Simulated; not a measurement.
# SrAlSiH: band edges against volume, part 2 of 4

Wanted: the band edges of SrAlSiH over a range of volumes. The cell was relaxed beforehand at this level; its volume lies 7.4 % under that of the starting entry.

DFT LDA, scalar-relativistic, plane waves, PAW.

So far. Step 2 (Tighter thresholds): Little changed from the start: no atom moved by 0.005 Å and no cell edge by 0.1 %.

### Step 4. Bands over the whole zone, occupations Gaussian, smearing width 0.01 eV

A mesh of 12×12×8 points at fixed density shows where the extrema lie and feeds the interpolation.

File input.yaml:

```yaml
crystal:
  lattice:
    - [4.213987917, -2.876e-07, 0.0]
    - [-2.1069937094, 3.6494207311, 0.0]
    - [0.0, 0.0, 4.9071698906]
  atoms:
    - { symbol: Sr, position: [0.0, 0.0, 0.0026143544] }
    - { symbol: Al, position: [0.6666666667, 0.3333333333, 0.46184222] }
    - { symbol: Si, position: [0.3333333333, 0.6666666667, 0.5553636144] }
    - { symbol: H, position: [0.6666666667, 0.3333333333, 0.1031798113] }
kpoints:
  mp_grid: { grid: [12, 12, 8] }
  band_path:
    path:
      - [[0.0, 0.0, 0.0], [0.5, 0.0, 0.0], [0.33333333, 0.33333333, 0.0], [0.0, 0.0, 0.0], [0.0, 0.0, 0.5], [0.5, 0.0, 0.5], [0.33333333, 0.33333333, 0.5], [0.0, 0.0, 0.5]]
      - [[0.5, 0.0, 0.5], [0.5, 0.0, 0.0]]
      - [[0.33333333, 0.33333333, 0.5], [0.33333333, 0.33333333, 0.0]]
    npoints: 8
hamiltonian:
  xc: lda
scf:
  occupations: { method: gaussian, width: 0.01 }
  n_extra_bands: 10
output:
  eigenvalues: true
  boltztrap: { nscf_kmesh: [12, 12, 8] }
checkpoint:
  read: start.run
  write: ck
  compress: false
  write_wavefunctions: false
  write_every: 100000
```

Started as:

```console
> dft run input.yaml --threads 4 --pin off --max-ram 8192MiB --backend cpu --events-out ev --progress --plain --runs-dir out
```

Numbers of over 12 decimals in the logs are rounded to 6 here.

Output:

```text
[...]
Crystal: 4 atoms, lattice volume = 75.465 Å³
Basis set: ecut = 420 eV, 1475 PW (Γ)
Bands: 19, of which v1, the nominal top of the filled ones, is band 9 counted from 1 (8 counted from 0)
Symmetry: 6 space group operations
[...]
k-points: 131 of 1152 (time reversal used)
[...]
SCF iter   3: F=-4583.425799 eV  HF=-4583.425799 eV  |F-HF|=1.97e-10  |Δ(HF+E_count)|=  1.97e-10  Δρ=1.02e-6  dr2=3.44e-10  ethr=4.54e-12  ⟨swp⟩=1.0  Hψ=5518  notcnv=0
SCF 1 converged in 3 iterations: F = -4583.425799 eV  dr2 = 3.44e-10
[...]
NSCF: frozen V_eff on 75 k-points
[...]
SCF converged after 3 iterations
Free energy (F): -4583.425799 eV
[...]
Internal energy: -4583.425799 eV  (E = F + TS)
E sigma→0 (E₀):  -4583.425799 eV
Fermi energy:    7.051946 eV
[...]
--- Band table (eV; the first three rows and the last of 131) ---
  k-point 0: bands = [... 5 lower, 2.4174, 5.3347, 6.0616, 6.0616, 8.2252, 9.6761, 9.6761, 11.0479, ... 6 higher]
  k-point 1: bands = [... 5 lower, 2.1521, 5.5735, 6.1104, 6.1104, 8.3242, 9.3477, 9.3477, 10.8158, ... 6 higher]
  k-point 2: bands = [... 5 lower, 1.5860, 6.0809, 6.2400, 6.2400, 8.5777, 8.8759, 8.8759, 10.1642, ... 6 higher]
  k-point 130: bands = [... 5 lower, 0.7198, 2.9480, 3.8211, 5.5555, 8.7801, 10.9348, 11.6518, 11.7051, ... 6 higher]
```

Wall time 11 s (4 threads of Arm Neoverse V1, shared host); peak memory 0.5 GiB.

The electronic bands at the labelled points (eV, zero at the Fermi level of the run; v1 is the highest filled band, c1 the lowest empty one):

```
    point     v4     v3     v2     v1    c1    c2    c3    c4
        Γ  -4.63  -1.72  -0.99  -0.99  1.17  2.62  2.62  4.00
        M  -6.60  -3.42  -1.80  -1.02  0.27  1.84  2.49  2.73
        K  -6.56  -3.97  -2.89  -1.03  0.66  2.39  3.45  4.53
        Γ  -4.63  -1.72  -0.99  -0.99  1.17  2.62  2.62  4.00
        A  -6.22  -0.59  -0.59  -0.25  1.41  1.41  1.73  2.35
        L  -5.91  -4.31  -2.14  -1.84  1.02  2.84  4.24  4.46
        H  -6.33  -4.10  -3.23  -1.50  1.73  3.88  4.60  4.65
        A  -6.22  -0.59  -0.59  -0.25  1.41  1.41  1.73  2.35
jump to L  -5.91  -4.31  -2.14  -1.84  1.02  2.84  4.24  4.46
        M  -6.60  -3.42  -1.80  -1.02  0.27  1.84  2.49  2.73
jump to H  -6.33  -4.10  -3.23  -1.50  1.73  3.88  4.60  4.65
        K  -6.56  -3.97  -2.89  -1.03  0.66  2.39  3.45  4.53
```

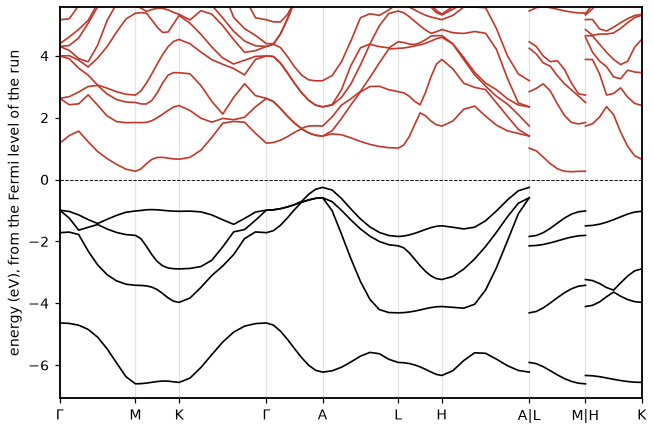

Electronic bands along the path; lines of filled and empty bands in two colours.

The path shows an indirect gap of 0.51 eV (valence top at A, conduction bottom between L and M). The least direct gap is 1.28 eV.

### Step 5. Curvature at the band edges, V/V0 1.06

Central differences along 13 directions give the curvature at each extremum. Two step lengths are used, which the caption names.

input.yaml, the sections that differ from step 4:

```yaml
kpoints:
  mp_grid: { grid: [12, 12, 8] }
output:
  eigenvalues: true
  eigenstates:
    kpoints:
      - [0.0, -0.546030542, 0.17217186]
      - [0.005365416, -0.54871325, 0.17217186]
      - [0.0, -0.541383956, 0.17217186]
      - [0.0, -0.546030542, 0.178419863]
      - [0.003793922, -0.54464187, 0.17217186]
      - [0.003793922, -0.551213136, 0.17217186]
      - [0.003793922, -0.547927503, 0.176589866]
      - [0.003793922, -0.547927503, 0.167753855]
      [... 204 more points cut here ...]
# crystal, hamiltonian, scf, checkpoint: as in step 4
```

Output:

```text
[...]
Crystal: 4 atoms, lattice volume = 75.465 Å³
Basis set: ecut = 420 eV, 1475 PW (Γ)
Bands: 19, of which v1, the nominal top of the filled ones, is band 9 counted from 1 (8 counted from 0)
Symmetry: 6 space group operations
[...]
k-points: 131 of 1152 (time reversal used)
[...]
SCF iter   3: F=-4583.425799 eV  HF=-4583.425799 eV  |F-HF|=1.97e-10  |Δ(HF+E_count)|=  1.97e-10  Δρ=1.02e-6  dr2=3.44e-10  ethr=4.54e-12  ⟨swp⟩=1.0  Hψ=5518  notcnv=0
SCF 1 converged in 3 iterations: F = -4583.425799 eV  dr2 = 3.44e-10
[...]
SCF converged after 3 iterations
Free energy (F): -4583.425799 eV
[...]
Internal energy: -4583.425799 eV  (E = F + TS)
E sigma→0 (E₀):  -4583.425799 eV
Fermi energy:    7.051946 eV
[...]
--- Band table (eV; the first three rows and the last of 131) ---
  k-point 0: bands = [... 5 lower, 2.4174, 5.3347, 6.0616, 6.0616, 8.2252, 9.6761, 9.6761, 11.0479, ... 6 higher]
  k-point 1: bands = [... 5 lower, 2.1521, 5.5735, 6.1104, 6.1104, 8.3242, 9.3477, 9.3477, 10.8158, ... 6 higher]
  k-point 2: bands = [... 5 lower, 1.5860, 6.0809, 6.2400, 6.2400, 8.5777, 8.8759, 8.8759, 10.1642, ... 6 higher]
  k-point 130: bands = [... 5 lower, 0.7198, 2.9480, 3.8211, 5.5555, 8.7801, 10.9348, 11.6518, 11.7051, ... 6 higher]
```

It took 13 s on 4 threads; peak memory 0.5 GiB.

This step gave:

| Property | Result |
| --- | --- |
| gap | 0.4634 eV |
| least direct gap at the extrema | 1.309 eV |

Principal masses from central differences at 0.008 and 0.03 1/Å; none where several bands meet, where no mass tensor could be fitted or where the gap at the point is too small for a parabola. Band extrema:

```
      band          point      k1      k2      k3  valleys in the zone  degeneracy  E - E_VBM (eV)  direct gap there (eV)  m1 (m_e)  m2 (m_e)  m3 (m_e)  DOS mass of one valley (m_e)  conductivity mass (m_e)  non-parabolicity (1/eV)
conduction  (0,0.45,0.17)       0   0.454  0.1722                    6           1          0.4634                  1.309      0.12      0.37     0.725                         0.318                    0.242                      1.1
conduction              K  0.3333  0.3333       0                    2           1           0.911                  1.683     0.217      1.19      1.19                         0.673                    0.476                        -
conduction              Γ       0       0       0                    1           1           1.427                  2.164     0.143     0.143      0.96                          0.27                      0.2                        -
   valence              A       0       0    -0.5                    1           1               0                  1.658     0.408     0.995     0.999                          0.74                    0.673                        -
```

Cartesian directions of the cell. Directional masses, by row:

```
      band          point  branch from the edge  offset from the edge (eV)  m along 100 (m_e)  m along 010 (m_e)  m along 001 (m_e)  m along 110 (m_e)  m along 101 (m_e)  m along 011 (m_e)  m along 111 (m_e)
conduction  (0,0.45,0.17)                     1                          0               0.12              0.442              0.548              0.189              0.197              0.376               0.22
conduction              K                     1                          0               1.18               1.18              0.216               1.18              0.367              0.367              0.476
conduction              Γ                     1                          0              0.143              0.143              0.962              0.143               0.25               0.25                0.2
   valence              A                     1                          0               0.96              0.954              0.391              0.958               0.59              0.589              0.701
```

At V/V0 = 1.06 the gap is 0.46 eV, from A to k = (0, 0.45, 0.17).

### Step 6. Another volume, V/V0 1.03

The next volume of the series.

The cell differs from the one that the last finished run ended in (c 4.907 → 4.768 Å).

File input.yaml:

```yaml
crystal:
  lattice:
    - [4.2142183946, -2.876e-07, 0.0]
    - [-2.1071089482, 3.6496203306, 0.0]
    - [0.0, 0.0, 4.7677661783]
  atoms:
    - { symbol: Sr, position: [0.0, 0.0, 0.006741392] }
    - { symbol: Al, position: [0.6666666667, 0.3333333333, 0.4664169455] }
    - { symbol: Si, position: [0.3333333333, 0.6666666667, 0.5551582536] }
    - { symbol: H, position: [0.6666666667, 0.3333333333, 0.0946834089] }
kpoints:
  mp_grid: { grid: [12, 12, 8] }
hamiltonian:
  xc: lda
scf:
  occupations: { method: gaussian, width: 0.02 }
output:
  forces: true
  stress: true
  eigenvalues: true
relax:
  adjacent_minimum: "off"
  f_tol: 0.001
  max_steps: 60
  cell: { stress_tol: 0.02, fix: [volume] }
```

Output:

```text
[...]
Crystal: 4 atoms, lattice volume = 73.330 Å³
Basis set: ecut = 420 eV, 1425 PW (Γ)
Bands: 13, of which v1, the nominal top of the filled ones, is band 9 counted from 1 (8 counted from 0)
Symmetry: 6 space group operations
[...]
k-points: 131 of 1152 (time reversal used)
[...]
cell:  # Å, volume = 73.3297 Å³
    - [4.192981, -2.861685244781098e-7, -1.1291874644061538e-19]
    - [-2.096490, 3.631228, 0]
    - [-1.2775091023222875e-19, -1.934876818128282e-19, 4.816185]
  atoms:
[...]
- { symbol: Al, position: [0.666667, 0.333333, 0.463892] }
    - { symbol: Si, position: [0.333333, 0.666667, 0.555361] }
    - { symbol: H, position: [0.666667, 0.333333, 0.099107] }
[key lines of the parts left out:]
SCF converged after 6 iterations
Free energy (F): -4583.453745 eV
Fermi energy:    7.345073 eV
P = ⅓ Tr σ = -1.4487 GPa (-14.487 kbar)
```

The job ended after 36 s (4 threads; peak memory 0.5 GiB).

Relaxation path:

```
step  energy less that of the first step (eV)  largest force component (eV/Å)  pressure (GPa)  volume (Å³)
   1                                   0.0000                          0.0750           -1.90        73.33
   2                                  -0.0029                          0.0475           -1.50        73.33
   3                                  -0.0010                          0.1207           -1.36        73.33
   4                                  -0.0031                          0.0115           -1.45        73.33
   5                                  -0.0031                          0.0034           -1.45        73.33
   6                                  -0.0031                          0.0004           -1.45        73.33
  7*                                  -0.0031                          0.0004           -1.45        73.33
```

Relaxation steps marked * repeat the geometry before them on a plane-wave basis chosen anew for their cell, so energy and pressure can jump there. Relaxation step 3 was tried and not accepted.

Forces are held to the 6 operations that the run works with; a distortion that breaks them can't arise in this run.

```
conventional cell, symmetrised  before  after  change
                         a (Å)   4.214  4.193  -0.5 %
                         b (Å)   4.214  4.193  -0.5 %
                         c (Å)   4.768  4.816  +1.0 %
              volume (Å³/atom)   18.33  18.33  -0.0 %
```

The atoms that moved most (Å, as changes of fractional coordinates times the final cell):

```
atom     dx     dy      dz  length
  H4  0.000  0.000   0.021   0.021
 Al2  0.000  0.000  -0.012   0.012
 Sr1  0.000  0.000  -0.010   0.010
```

The relaxed structure:

```xyz
4
Lattice="4.1930 0.0000 0.0000 -2.0965 3.6312 0.0000 0.0000 0.0000 4.8162" Properties=species:S:1:pos:R:3 pbc="T T T"
Sr    0.0000    0.0000    0.0223
Al    2.0965    1.2104    2.2342
Si    0.0000    2.4208    2.6747
H     2.0965    1.2104    0.4773
```

The relaxation ends with a largest force component of 3.9e-4 eV/Å.

### Step 7. Band mesh and path, occupations Gaussian, smearing width 0.01 eV

File input.yaml:

```yaml
crystal:
  lattice:
    - [4.1929811826, -2.862e-07, 0.0]
    - [-2.0964903435, 3.6312283648, 0.0]
    - [0.0, 0.0, 4.8161854197]
  atoms:
    - { symbol: Sr, position: [0.0, 0.0, 0.0046401096] }
    - { symbol: Al, position: [0.6666666667, 0.3333333333, 0.4638922119] }
    - { symbol: Si, position: [0.3333333333, 0.6666666667, 0.5553606834] }
    - { symbol: H, position: [0.6666666667, 0.3333333333, 0.0991069951] }
kpoints:
  mp_grid: { grid: [12, 12, 8] }
  band_path:
    path:
      - [[0.0, 0.0, 0.0], [0.5, 0.0, 0.0], [0.33333333, 0.33333333, 0.0], [0.0, 0.0, 0.0], [0.0, 0.0, 0.5], [0.5, 0.0, 0.5], [0.33333333, 0.33333333, 0.5], [0.0, 0.0, 0.5]]
      - [[0.5, 0.0, 0.5], [0.5, 0.0, 0.0]]
      - [[0.33333333, 0.33333333, 0.5], [0.33333333, 0.33333333, 0.0]]
    npoints: 8
hamiltonian:
  xc: lda
scf:
  occupations: { method: gaussian, width: 0.01 }
  n_extra_bands: 10
output:
  eigenvalues: true
  boltztrap: { nscf_kmesh: [12, 12, 10] }
checkpoint:
  read: start.run
  write: ck
  compress: false
  write_wavefunctions: false
  write_every: 100000
```

Output:

```text
[...]
Crystal: 4 atoms, lattice volume = 73.330 Å³
Basis set: ecut = 420 eV, 1415 PW (Γ)
Bands: 19, of which v1, the nominal top of the filled ones, is band 9 counted from 1 (8 counted from 0)
Symmetry: 6 space group operations
[...]
k-points: 131 of 1152 (time reversal used)
[...]
--- Band table (eV; the first three rows and the last of 131) ---
  k-point 0: bands = [... 5 lower, 2.7170, 5.6438, 6.2567, 6.2567, 8.4914, 9.9329, 9.9329, 11.3946, ... 6 higher]
  k-point 1: bands = [... 5 lower, 2.4385, 5.8846, 6.3089, 6.3089, 8.6042, 9.5886, 9.5886, 11.1705, ... 6 higher]
  k-point 2: bands = [... 5 lower, 1.8434, 6.3930, 6.4482, 6.4482, 8.8974, 9.0955, 9.0955, 10.4652, ... 6 higher]
  k-point 130: bands = [... 5 lower, 0.9569, 3.1441, 4.0566, 5.7982, 9.1315, 11.3124, 11.9759, 12.1614, ... 6 higher]
[key lines of the parts left out:]
SCF converged after 3 iterations
Free energy (F): -4583.453745 eV
Fermi energy:    7.345649 eV
```

Elapsed: 13 s, on 4 threads; peak memory 0.49 GiB; 47 s of CPU time.

The electronic bands at the labelled points (eV, zero at the Fermi level of the run; v1 is the highest filled band, c1 the lowest empty one):

```
    point     v4     v3     v2     v1    c1    c2    c3    c4
        Γ  -4.63  -1.70  -1.09  -1.09  1.15  2.59  2.59  4.05
        M  -6.71  -3.43  -1.88  -1.07  0.26  1.91  2.58  2.74
        K  -6.63  -4.09  -2.87  -1.05  0.59  2.44  3.39  4.68
        Γ  -4.63  -1.70  -1.09  -1.09  1.15  2.59  2.59  4.05
        A  -6.31  -0.65  -0.65  -0.23  1.32  1.32  1.80  2.30
        L  -5.95  -4.40  -2.25  -1.89  1.00  2.96  4.45  4.50
        H  -6.39  -4.20  -3.29  -1.55  1.79  3.97  4.63  4.82
        A  -6.31  -0.65  -0.65  -0.23  1.32  1.32  1.80  2.30
jump to L  -5.95  -4.40  -2.25  -1.89  1.00  2.96  4.45  4.50
        M  -6.71  -3.43  -1.88  -1.07  0.26  1.91  2.58  2.74
jump to H  -6.39  -4.20  -3.29  -1.55  1.79  3.97  4.63  4.82
        K  -6.63  -4.09  -2.87  -1.05  0.59  2.44  3.39  4.68
```

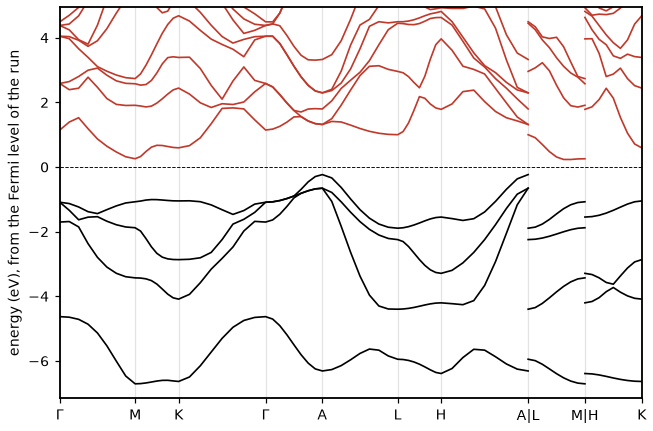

Electronic bands along the path; lines of filled and empty bands in two colours.

The path shows an indirect gap of 0.47 eV (valence top at A, conduction bottom between L and M). The least direct gap is 1.33 eV.

### Step 8. Effective masses, V/V0 1.03

input.yaml, the sections that differ from step 7:

```yaml
kpoints:
  mp_grid: { grid: [12, 12, 8] }
output:
  eigenvalues: true
  eigenstates:
    kpoints:
      - [0.0, 0.454496028, 0.179646508]
      - [0.005338669, 0.451826694, 0.179646508]
      - [0.0, 0.459119452, 0.179646508]
      - [0.0, 0.454496028, 0.185778666]
      - [0.003775009, 0.455877778, 0.179646508]
      - [0.00377501, 0.44933927, 0.179646508]
      - [0.003775009, 0.452608524, 0.183982599]
      - [0.003775009, 0.452608524, 0.175310418]
      [... 204 more points cut here ...]
# crystal, hamiltonian, scf, checkpoint: as in step 7
```

Output:

```text
[...]
Crystal: 4 atoms, lattice volume = 73.330 Å³
Basis set: ecut = 420 eV, 1415 PW (Γ)
Bands: 19, of which v1, the nominal top of the filled ones, is band 9 counted from 1 (8 counted from 0)
Symmetry: 6 space group operations
[...]
k-points: 131 of 1152 (time reversal used)
[...]
--- Band table (eV; the first three rows and the last of 131) ---
  k-point 0: bands = [... 5 lower, 2.7170, 5.6438, 6.2567, 6.2567, 8.4914, 9.9329, 9.9329, 11.3946, ... 6 higher]
  k-point 1: bands = [... 5 lower, 2.4385, 5.8846, 6.3089, 6.3089, 8.6042, 9.5886, 9.5886, 11.1705, ... 6 higher]
  k-point 2: bands = [... 5 lower, 1.8434, 6.3930, 6.4482, 6.4482, 8.8974, 9.0955, 9.0955, 10.4652, ... 6 higher]
  k-point 130: bands = [... 5 lower, 0.9569, 3.1441, 4.0566, 5.7982, 9.1315, 11.3124, 11.9759, 12.1614, ... 6 higher]
[key lines of the parts left out:]
SCF converged after 3 iterations
Free energy (F): -4583.453745 eV
Fermi energy:    7.345649 eV
```

Wall time 13 s (4 threads); peak memory 0.49 GiB.

At V/V0 = 1.03 the gap is 0.41 eV, from A to k = (0, 0.45, 0.18), against 0.46 eV (A to k = (0, 0.45, 0.17)) at 1.06.

(Part 2 of 4 ends here.)

[Launcher and loader lines and one remark on files are left out of these logs.]

[Logs are printed without paths, hosts, clocks, repeated set-up lines and the standing remarks that a program may print on its own settings, such as how far it seeks lower states.]

[Hosts, paths, dates, database ids (printed as entryN), source tags and the programs' standing remarks are cut or masked in the printed files.]
